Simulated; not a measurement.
# Al2O3 (R-3c): O_i (8-fold void), q = −2

How does the lattice of Al2O3 (R-3c) respond to O_i (8-fold void) at charge −2, and which states lie at the filling edge? The model is a cell of 80 host atoms with 1 O put in.

Main program and level: unnamed code; plane-wave PAW DFT, PBEsol; relaxation and single points of a defect supercell at fixed charge in a uniform background.

## Step 1: Starting point

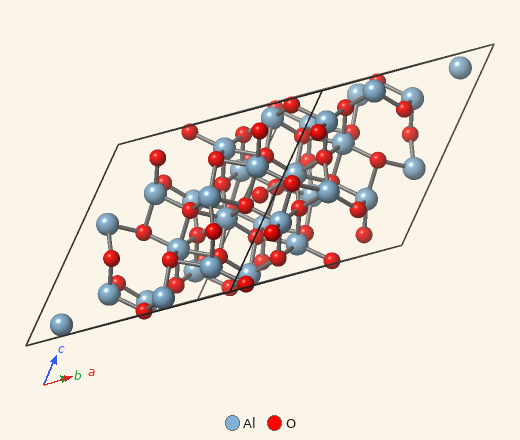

The cell as given, from a free direction (aluminium light blue, oxygen red). Bonds to atoms that aren't drawn are left out.

The cell holds 81 atoms: 32 Al and 49 O. Its edges and angles: a = 10.280 Å, b = 10.280 Å, c = 10.280 Å, α = 55.3°, β = 55.3°, γ = 55.3°. It derives from Al2O3 (space group R-3c). Nearest the centre at fractional (0.495, 0.496, 0.009): O81 at 0.00 Å, Al63 at 1.93 Å, Al12 at 1.93 Å, O47 at 1.93 Å, O10 at 1.93 Å, O59 at 1.98 Å, O28 at 1.99 Å, O75 at 2.04 Å. The cell carries charge −2.

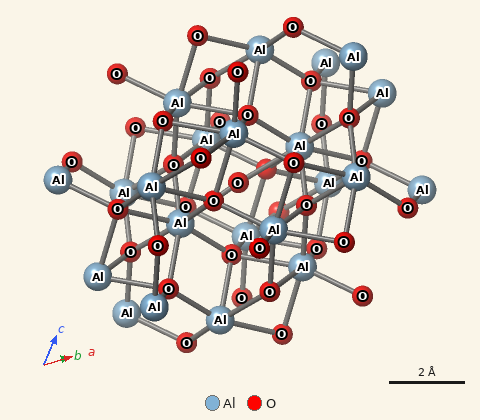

The atoms within 5 Å of the centre.

Known beforehand: the electronic dielectric constant, (3.30, 3.30, 3.26), and the static one, (9.72, 9.72, 11.81), from a response run on this crystal (DFPT, PBEsol) at that run's own cell.

The cell's shortest repeat is 9.5 Å.

## Step 2: Relaxation, PBEsol

Each atom starts 0.05 Å or so off its site in a random direction. Forces are taken at one point at (¼, ¼, ¼). The cell holds 2 electrons more than the neutral one, with a uniform background that keeps it neutral on the whole.

Contents of qm2.relax/input.yaml:

```yaml
crystal:
  lattice:
    - [4.77386743, 2.75619364, 8.67653806]
    - [-4.77386743, 2.75619364, 8.67653806]
    - [0.0, -5.51238729, 8.67653806]
  atoms:
    - { symbol: Al, position: [0.32396044, 0.32396044, 0.32396044] }
    - { symbol: Al, position: [0.42603956, 0.42603956, 0.42603956] }
    - { symbol: Al, position: [0.07396044, 0.07396044, 0.07396044] }
    - { symbol: Al, position: [0.17603956, 0.17603956, 0.17603956] }
    - { symbol: O, position: [0.22207012, 0.02792988, 0.375] }
    - { symbol: O, position: [0.47207012, 0.125, 0.27792988] }
    - { symbol: O, position: [0.02792988, 0.375, 0.22207012] }
    - { symbol: O, position: [0.375, 0.22207012, 0.02792988] }
    - { symbol: O, position: [0.125, 0.27792988, 0.47207012] }
    - { symbol: O, position: [0.27792988, 0.47207012, 0.125] }
    - { symbol: Al, position: [0.32396044, 0.32396044, 0.82396044] }
    - { symbol: Al, position: [0.42603956, 0.42603956, 0.92603956] }
    - { symbol: Al, position: [0.07396044, 0.07396044, 0.57396044] }
    - { symbol: Al, position: [0.17603956, 0.17603956, 0.67603956] }
    - { symbol: O, position: [0.22207012, 0.02792988, 0.875] }
    - { symbol: O, position: [0.47207012, 0.125, 0.77792988] }
    - { symbol: O, position: [0.02792988, 0.375, 0.72207012] }
    - { symbol: O, position: [0.375, 0.22207012, 0.52792988] }
    - { symbol: O, position: [0.125, 0.27792988, 0.97207012] }
    - { symbol: O, position: [0.27792988, 0.47207012, 0.625] }
    - { symbol: Al, position: [0.32396044, 0.82396044, 0.32396044] }
    - { symbol: Al, position: [0.42603956, 0.92603956, 0.42603956] }
    - { symbol: Al, position: [0.07396044, 0.57396044, 0.07396044] }
    - { symbol: Al, position: [0.17603956, 0.67603956, 0.17603956] }
    - { symbol: O, position: [0.22207012, 0.52792988, 0.375] }
    - { symbol: O, position: [0.47207012, 0.625, 0.27792988] }
    - { symbol: O, position: [0.02792988, 0.875, 0.22207012] }
    - { symbol: O, position: [0.375, 0.72207012, 0.02792988] }
    - { symbol: O, position: [0.125, 0.77792988, 0.47207012] }
    - { symbol: O, position: [0.27792988, 0.97207012, 0.125] }
    - { symbol: Al, position: [0.32396044, 0.82396044, 0.82396044] }
    - { symbol: Al, position: [0.42603956, 0.92603956, 0.92603956] }
    - { symbol: Al, position: [0.07396044, 0.57396044, 0.57396044] }
    - { symbol: Al, position: [0.17603956, 0.67603956, 0.67603956] }
    - { symbol: O, position: [0.22207012, 0.52792988, 0.875] }
    - { symbol: O, position: [0.47207012, 0.625, 0.77792988] }
    - { symbol: O, position: [0.02792988, 0.875, 0.72207012] }
    - { symbol: O, position: [0.375, 0.72207012, 0.52792988] }
    - { symbol: O, position: [0.125, 0.77792988, 0.97207012] }
    - { symbol: O, position: [0.27792988, 0.97207012, 0.625] }
    - { symbol: Al, position: [0.82396044, 0.32396044, 0.32396044] }
    - { symbol: Al, position: [0.92603956, 0.42603956, 0.42603956] }
    - { symbol: Al, position: [0.57396044, 0.07396044, 0.07396044] }
    - { symbol: Al, position: [0.67603956, 0.17603956, 0.17603956] }
    - { symbol: O, position: [0.72207012, 0.02792988, 0.375] }
    - { symbol: O, position: [0.97207012, 0.125, 0.27792988] }
    - { symbol: O, position: [0.52792988, 0.375, 0.22207012] }
    - { symbol: O, position: [0.875, 0.22207012, 0.02792988] }
    - { symbol: O, position: [0.625, 0.27792988, 0.47207012] }
    - { symbol: O, position: [0.77792988, 0.47207012, 0.125] }
    - { symbol: Al, position: [0.82396044, 0.32396044, 0.82396044] }
    - { symbol: Al, position: [0.92603956, 0.42603956, 0.92603956] }
    - { symbol: Al, position: [0.57396044, 0.07396044, 0.57396044] }
    - { symbol: Al, position: [0.67603956, 0.17603956, 0.67603956] }
    - { symbol: O, position: [0.72207012, 0.02792988, 0.875] }
    - { symbol: O, position: [0.97207012, 0.125, 0.77792988] }
    - { symbol: O, position: [0.52792988, 0.375, 0.72207012] }
    - { symbol: O, position: [0.875, 0.22207012, 0.52792988] }
    - { symbol: O, position: [0.625, 0.27792988, 0.97207012] }
    - { symbol: O, position: [0.77792988, 0.47207012, 0.625] }
    - { symbol: Al, position: [0.82396044, 0.82396044, 0.32396044] }
    - { symbol: Al, position: [0.92603956, 0.92603956, 0.42603956] }
    - { symbol: Al, position: [0.57396044, 0.57396044, 0.07396044] }
    - { symbol: Al, position: [0.67603956, 0.67603956, 0.17603956] }
    - { symbol: O, position: [0.72207012, 0.52792988, 0.375] }
    - { symbol: O, position: [0.97207012, 0.625, 0.27792988] }
    - { symbol: O, position: [0.52792988, 0.875, 0.22207012] }
    - { symbol: O, position: [0.875, 0.72207012, 0.02792988] }
    - { symbol: O, position: [0.625, 0.77792988, 0.47207012] }
    - { symbol: O, position: [0.77792988, 0.97207012, 0.125] }
    - { symbol: Al, position: [0.82396044, 0.82396044, 0.82396044] }
    - { symbol: Al, position: [0.92603956, 0.92603956, 0.92603956] }
    - { symbol: Al, position: [0.57396044, 0.57396044, 0.57396044] }
    - { symbol: Al, position: [0.67603956, 0.67603956, 0.67603956] }
    - { symbol: O, position: [0.72207012, 0.52792988, 0.875] }
    - { symbol: O, position: [0.97207012, 0.625, 0.77792988] }
    - { symbol: O, position: [0.52792988, 0.875, 0.72207012] }
    - { symbol: O, position: [0.875, 0.72207012, 0.52792988] }
    - { symbol: O, position: [0.625, 0.77792988, 0.97207012] }
    - { symbol: O, position: [0.77792988, 0.97207012, 0.625] }
    - { symbol: O, position: [0.494839, 0.495925, 0.009237] }
  host:
    repeats: [2, 2, 2]
    atoms:
      - { symbol: Al, position: [0.64792089, 0.64792089, 0.64792089] }
      - { symbol: Al, position: [0.85207911, 0.85207911, 0.85207911] }
      # ... 8 more atoms of the perfect host
total_charge: -2
basis:
  ecutwfc: 420
  xc_grid: 2
hamiltonian:
  xc: pbesol
kpoints:
  mp_grid: { grid: [1, 1, 1], shift: [0.25, 0.25, 0.25] }
scf:
  occupations: { method: fixed }
  max_iter: 80
output:
  forces: true
  charged_corrections:
    epsilon: [3.3, 3.3, 3.26]
    static_epsilon: [9.72, 9.72, 11.81]
    defect_position: [0.494839, 0.495925, 0.009237]
relax:
  f_tol: 0.02
  max_steps: 80
  random_displacement: { amplitude: 0.05, seed: 7954 }
checkpoint:
  write: "../qm2.relax.run"
  compress: false
  write_wavefunctions: true
  write_every: 100000
```

Command:

```
> dft run input.yaml --threads 8 --pin off --max-ram 22609MiB --backend cpu --events-out ev --progress --plain --runs-dir out
```

Numbers of over 12 decimals in the logs are rounded to 6 here.

The log of the run:

```text
[... repeated set-up lines and file paths are left out, and long positions are rounded to six places ...]
Engine: dft, aarch64-unknown-linux-gnu
Pseudopotentials: kind: paw
Pseudopotential: Al, paw, valence charge 3, recommended cutoff 420 eV (normal), Al.paw
Pseudopotential: O, paw, valence charge 6, recommended cutoff 420 eV (normal), O.paw
Functional definition: PBEsol
  exchange = pbesol_x
  correlation = pbesol_c
Crystal: 81 atoms, lattice volume = 684.980 Å³
Basis set: ecut = 420 eV, 13367 PW (Γ), exchange–correlation on 144×144×144 points (8 copies of the dense FFT grid, shifted against one another)
Bands: 277, of which v1, the nominal top of the filled ones, is band 196 counted from 1 (195 counted from 0)
Symmetry: 1 space group operations
k-points: 1
Non-local potential: Al, projectors of the file, l = 0: 2, l = 1: 2, l = 2: 1
Non-local potential: O, projectors of the file, l = 0: 2, l = 1: 2, l = 2: 1
PAW form: soft (Blöchl's): semilocal exchange-correlation on the pseudo side does not see the compensation charge
PAW frozen core: Al, regenerated for the run's functional, and the local potential with it (the file was generated under x = pbe(κ = 0.804, μ = 0.219515), c = pbe(β = 0.066725))
PAW frozen core: O, regenerated for the run's functional, and the local potential with it (the file was generated under x = pbe(κ = 0.804, μ = 0.219515), c = pbe(β = 0.066725))
PAW one-centre angular grid: Al, 110 points (default); XC on 64 Gauss nodes
PAW one-centre angular grid: O, 110 points (default); XC on 64 Gauss nodes
Initial density: superposition of atomic densities (neutral atoms scaled as one to the charged cell's electrons: chi_scale 0, normalization atom), corrected by the library's trained network
Initial wavefunctions: pseudopotential atomic-orbital guess
Functional: x = pbesol(κ = 0.804, μ = 0.123457), c = pbesol(β = 0.046)
SCF iter   1: F=—  HF=-44357.223095 eV  |F-HF|=—  |Δ(HF+E_count)|=         —  Δρ=3.86e-2  dr2=1.32e1  ethr=1.77e-3  ⟨swp⟩=5.0  Hψ=889  notcnv=0  defer=79
preconditioner: auto → Resta (q_TF=auto, 2.486 Å⁻¹)  ε∞=3.7  [insulator: Δε(μ)=2.454 eV  Ē_g=17.250 eV  n_scr=174 (ndim 8)  ℏωp=28.1 eV  f_vac=0.000  ε∞_Penn≈3.7]
SCF iter   2: F=—  HF=-44355.003870 eV  |F-HF|=—  |Δ(HF+E_count)|=    2.22e0  Δρ=4.95e-2  dr2=1.92e1  ethr=1.77e-3  ⟨swp⟩=4.0  Hψ=440  notcnv=0  defer=79
SCF iter   3: F=—  HF=-44354.656722 eV  |F-HF|=—  |Δ(HF+E_count)|=   3.47e-1  Δρ=1.86e-2  dr2=4.69e0  ethr=1.77e-3  ⟨swp⟩=3.0  Hψ=436  notcnv=0  defer=79
SCF iter   4: F=—  HF=-44354.134131 eV  |F-HF|=—  |Δ(HF+E_count)|=   5.23e-1  Δρ=1.39e-2  dr2=2.71e0  ethr=1.20e-3  ⟨swp⟩=2.0  Hψ=288  notcnv=0  defer=78
SCF iter   5: F=—  HF=-44353.759812 eV  |F-HF|=—  |Δ(HF+E_count)|=   3.74e-1  Δρ=3.89e-2  dr2=1.16e1  ethr=6.91e-4  ⟨swp⟩=3.0  Hψ=435  notcnv=0  defer=78  recentre
SCF iter   6: F=—  HF=-44353.763351 eV  |F-HF|=—  |Δ(HF+E_count)|=   3.54e-3  Δρ=3.90e-2  dr2=1.13e1  ethr=6.91e-4  ⟨swp⟩=1.0  Hψ=285  notcnv=0  defer=77
SCF iter   7: F=—  HF=-44353.817662 eV  |F-HF|=—  |Δ(HF+E_count)|=   5.43e-2  Δρ=1.03e-2  dr2=1.52e0  ethr=6.91e-4  ⟨swp⟩=2.0  Hψ=348  notcnv=0  defer=77
SCF iter   8: F=—  HF=-44354.033947 eV  |F-HF|=—  |Δ(HF+E_count)|=   2.16e-1  Δρ=4.17e-2  dr2=1.40e1  ethr=3.89e-4  ⟨swp⟩=2.0  Hψ=289  notcnv=0  defer=77  recentre
SCF iter   9: F=—  HF=-44354.276423 eV  |F-HF|=—  |Δ(HF+E_count)|=   2.42e-1  Δρ=4.15e-2  dr2=1.51e1  ethr=3.89e-4  ⟨swp⟩=2.0  Hψ=202  notcnv=0  defer=77
SCF iter  10: F=—  HF=-44354.980577 eV  |F-HF|=—  |Δ(HF+E_count)|=   7.04e-1  Δρ=4.56e-2  dr2=1.91e1  ethr=3.89e-4  ⟨swp⟩=2.0  Hψ=434  notcnv=0  defer=78
SCF iter  11: F=—  HF=-44353.889933 eV  |F-HF|=—  |Δ(HF+E_count)|=    1.09e0  Δρ=4.11e-2  dr2=1.41e1  ethr=3.89e-4  ⟨swp⟩=3.0  Hψ=351  notcnv=0  defer=78
SCF iter  12: F=—  HF=-44354.067827 eV  |F-HF|=—  |Δ(HF+E_count)|=   1.78e-1  Δρ=4.26e-2  dr2=1.48e1  ethr=3.89e-4  ⟨swp⟩=2.0  Hψ=286  notcnv=0  defer=77
SCF iter  13: F=—  HF=-44353.685236 eV  |F-HF|=—  |Δ(HF+E_count)|=   3.83e-1  Δρ=7.81e-3  dr2=2.88e-1  ethr=3.89e-4  ⟨swp⟩=2.0  Hψ=204  notcnv=0  defer=77
SCF iter  14: F=—  HF=-44353.902840 eV  |F-HF|=—  |Δ(HF+E_count)|=   2.18e-1  Δρ=4.17e-2  dr2=1.39e1  ethr=7.35e-5  ⟨swp⟩=2.0  Hψ=290  notcnv=0  defer=77  recentre
SCF iter  15: F=—  HF=-44353.885331 eV  |F-HF|=—  |Δ(HF+E_count)|=   1.75e-2  Δρ=4.15e-2  dr2=1.38e1  ethr=7.35e-5  ⟨swp⟩=1.0  Hψ=200  notcnv=0  defer=77
SCF iter  16: F=—  HF=-44354.140441 eV  |F-HF|=—  |Δ(HF+E_count)|=   2.55e-1  Δρ=4.32e-2  dr2=1.51e1  ethr=7.35e-5  ⟨swp⟩=3.0  Hψ=350  notcnv=0  defer=77
SCF iter  17: F=—  HF=-44354.888229 eV  |F-HF|=—  |Δ(HF+E_count)|=   7.48e-1  Δρ=4.61e-2  dr2=1.83e1  ethr=7.35e-5  ⟨swp⟩=3.0  Hψ=351  notcnv=0  defer=79
SCF iter  18: F=—  HF=-44355.017436 eV  |F-HF|=—  |Δ(HF+E_count)|=   1.29e-1  Δρ=4.65e-2  dr2=1.90e1  ethr=7.35e-5  ⟨swp⟩=2.0  Hψ=286  notcnv=0  defer=78
SCF iter  19: F=—  HF=-44355.219758 eV  |F-HF|=—  |Δ(HF+E_count)|=   2.02e-1  Δρ=4.69e-2  dr2=2.02e1  ethr=7.35e-5  ⟨swp⟩=2.0  Hψ=349  notcnv=0  defer=78
SCF iter  20: F=—  HF=-44355.556039 eV  |F-HF|=—  |Δ(HF+E_count)|=   3.36e-1  Δρ=4.81e-2  dr2=2.20e1  ethr=7.35e-5  ⟨swp⟩=2.0  Hψ=289  notcnv=0  defer=78
[...]
relax step   1: F+E_penalty+E_count = -44353.65540182 eV  Δ(F+E_penalty+E_count) = +0.000e0 eV  max|allowed force component| = 6.924e0 eV/Å  Δτ_max = 0.0000 Å  (48 SCF iters, dr2 threshold 1.00e-5 eV, accepted)
[...]
relax step   2: F+E_penalty+E_count = -44360.39392662 eV  Δ(F+E_penalty+E_count) = -6.739e0 eV  max|allowed force component| = 4.331e0 eV/Å  Δτ_max = 0.1995 Å  (6 SCF iters, dr2 threshold 1.00e-4 eV, accepted)
relax step   3: F+E_penalty+E_count = -44362.92403895 eV  Δ(F+E_penalty+E_count) = -2.530e0 eV  max|allowed force component| = 2.070e0 eV/Å  Δτ_max = 0.2000 Å  (6 SCF iters, dr2 threshold 1.00e-4 eV, accepted)
relax step   4: F+E_penalty+E_count = -44363.58371963 eV  Δ(F+E_penalty+E_count) = -6.597e-1 eV  max|allowed force component| = 1.029e0 eV/Å  Δτ_max = 0.2000 Å  (6 SCF iters, dr2 threshold 1.00e-4 eV, accepted)
relax step   5: F+E_penalty+E_count = -44363.90601610 eV  Δ(F+E_penalty+E_count) = -3.223e-1 eV  max|allowed force component| = 4.546e-1 eV/Å  Δτ_max = 0.2000 Å  (6 SCF iters, dr2 threshold 1.00e-4 eV, accepted)
relax step   6: F+E_penalty+E_count = -44364.08498653 eV  Δ(F+E_penalty+E_count) = -1.790e-1 eV  max|allowed force component| = 3.117e-1 eV/Å  Δτ_max = 0.2000 Å  (6 SCF iters, dr2 threshold 4.04e-5 eV, accepted)
relax step   7: F+E_penalty+E_count = -44364.21182129 eV  Δ(F+E_penalty+E_count) = -1.268e-1 eV  max|allowed force component| = 3.809e-1 eV/Å  Δτ_max = 0.2000 Å  (6 SCF iters, dr2 threshold 1.90e-5 eV, accepted)
relax step   8: F+E_penalty+E_count = -44364.32665552 eV  Δ(F+E_penalty+E_count) = -1.148e-1 eV  max|allowed force component| = 2.150e-1 eV/Å  Δτ_max = 0.2000 Å  (5 SCF iters, dr2 threshold 6.82e-5 eV, accepted)
relax step   9: F+E_penalty+E_count = -44364.36624115 eV  Δ(F+E_penalty+E_count) = -3.959e-2 eV  max|allowed force component| = 1.899e-2 eV/Å  Δτ_max = 0.1156 Å  (5 SCF iters, dr2 threshold 1.47e-5 eV, accepted)
[...]
relax step  10: F+E_penalty+E_count = -44364.36624643 eV  Δ(F+E_penalty+E_count) = -5.278e-6 eV  max|allowed force component| = 1.910e-2 eV/Å  Δτ_max = 0.0000 Å  (4 SCF iters, accepted)
NSCF: frozen V_eff on 1 k-points
the band table was solved once a step of the walk had ended and its energy, with any forces and stress, was formed, with the checks that follow a solve (1412 applications of the Hamiltonian). They found nothing against the state; [...]
SCF converged after 4 iterations
Free energy (F): -44364.366246 eV
Harris-Foulkes:  -44364.366246 eV  (|F-HF|=1.54e-8)
Internal energy: -44364.366246 eV  (E = F + TS)
E sigma→0 (E₀):  -44364.366246 eV
Fermi energy:    9.017179 eV
--- Per-component energies (eV) ---
  E_band       = 558.010955
  E_kinetic    = 9653.738610
  E_local      = -16043.250365  (includes V_loc(G=0)·N_el)
  E_nonlocal   = 2669.477979
  E_hartree    = 5925.706847
  E_xc         = -4944.072882
  E_vxc        = -5666.347280  (∫ρ·V_xc dr)
  E_paw        = -22052.959272  (= ΣΔE_a)
  E_vpaw       = -1907.143063  (= ΣTr[D̂ρ^β])
  E_aug_tail   = 0.123822  (compensation charges beyond the density's cutoff)
  E_ewald      = -19575.472542
  E_core_change = 2.341556  (= ΣΔE_core)
  E_smearing   = -0.000000  (= −TS)
  E_closure    = -0.000000  (closes the sum)
  E_deformation_potential = -37.450797  (in the stress; not in F)
  Σ components = -44364.366246   (vs F -44364.366246, Δ=0.00e0)
--- Forces (eV/Å), atoms counted from 1 ---
  atom   1  Al    -0.00401746    -0.01019942     0.00555278
  atom   2  Al    -0.00371127    -0.00367336    -0.01371543
  [... 7 atoms left out ...]
  atom  10  O      0.00505713     0.00387186     0.00058413
  [... 1 atom left out ...]
  atom  12  Al    -0.00671731     0.00718475    -0.00576769
  [... 15 atoms left out ...]
  atom  28  O      0.00177072     0.00020098     0.00025070
  [... 7 atoms left out ...]
  atom  36  O      0.00019838    -0.00008627    -0.00154813
  [... 10 atoms left out ...]
  atom  47  O     -0.00355693    -0.00081978    -0.01372771
  [... 11 atoms left out ...]
  atom  59  O      0.00486708    -0.00790942     0.00869022
  [... 3 atoms left out ...]
  atom  63  Al    -0.00040074     0.00490479     0.00713293
  [... 11 atoms left out ...]
  atom  75  O      0.00270844     0.00177072     0.00414923
  [... 5 atoms left out ...]
  atom  81  O     -0.00063155    -0.00812007     0.01909520
  max |Σ_I F_I| component: 6.46e-6 eV/Å
--- Charged-cell corrections in eV (Makov–Payne, q = -2.000 e, ε = [9.720, 9.720, 11.810]) ---
  F (periodic)     = -44364.366246  (uncorrected; the corrections below are reported, never added to it)
  E_corr1          = +0.909765  (monopole, q²α_M/2ε̄L, of the cell on which ε is isotropic)
  F Makov-Payne    = -44363.456482  (F + E_corr1; no measured alignment; for a localised charge, not one spread in a band: unchecked)
  no potential alignment in this run, which stands beside a crystal: run the host's input off dft write-host-input, and read the two finished runs by dft place-levels (neither reads a slab, a wire or a sheet, whose cell leaves a vacuum)
--- Band table (eV) ---
  k-point 0: bands = ["-11.4541", "-10.9335", "-10.5109", "-10.4979", [... 269 left out ...] "20.7646", "20.7840", "20.8363", "20.8807"]
--- Relaxed structure (10 steps of the walk, 10 accepted, 0 SCFs on fresh bases) ---
  F+E_penalty+E_count = -44364.36624643 eV   max|allowed force component| = 1.910e-2 eV/Å
  atoms:
    - { symbol: Al, position: [0.317377, 0.331583, 0.310749] }
    - { symbol: Al, position: [0.437169, 0.420082, 0.430765] }
    [... 7 atoms left out ...]
    - { symbol: O, position: [0.239709, 0.482107, 0.129297] }
    [... 1 atom left out ...]
    - { symbol: Al, position: [0.436557, 0.423093, 0.949603] }
    [... 15 atoms left out ...]
    - { symbol: O, position: [0.368374, 0.728079, 0.027472] }
    [... 7 atoms left out ...]
    - { symbol: O, position: [0.470871, 0.625249, 0.781718] }
    [... 10 atoms left out ...]
    - { symbol: O, position: [0.628812, 0.347270, 0.256105] }
    [... 11 atoms left out ...]
    - { symbol: O, position: [0.649576, 0.258507, 0.941946] }
    [... 3 atoms left out ...]
    - { symbol: Al, position: [0.568222, 0.555755, 0.078363] }
    [... 11 atoms left out ...]
    - { symbol: O, position: [0.728160, 0.527558, 0.868690] }
    [... 5 atoms left out ...]
    - { symbol: O, position: [0.492130, 0.404213, 0.118536] }
```

Wall time 58 s (8 threads of Arm Neoverse V2, shared host); peak memory 1.4 GiB.

[end of part 1 of 2]

[Logs are printed without paths, hosts, clocks, repeated set-up lines and the standing remarks that a program may print on its own settings, such as how far it seeks lower states.]

[Hosts, paths, dates, database ids (printed as entryN), source tags and the programs' standing remarks are cut or masked in the printed files.]

[A defect's name tells the site on which it was built; relaxed atoms can leave that site.]

[For some hosts the program warned that the k-mesh of the response run may be too coarse for force constants and the static dielectric constant; such warnings are not shown here.]
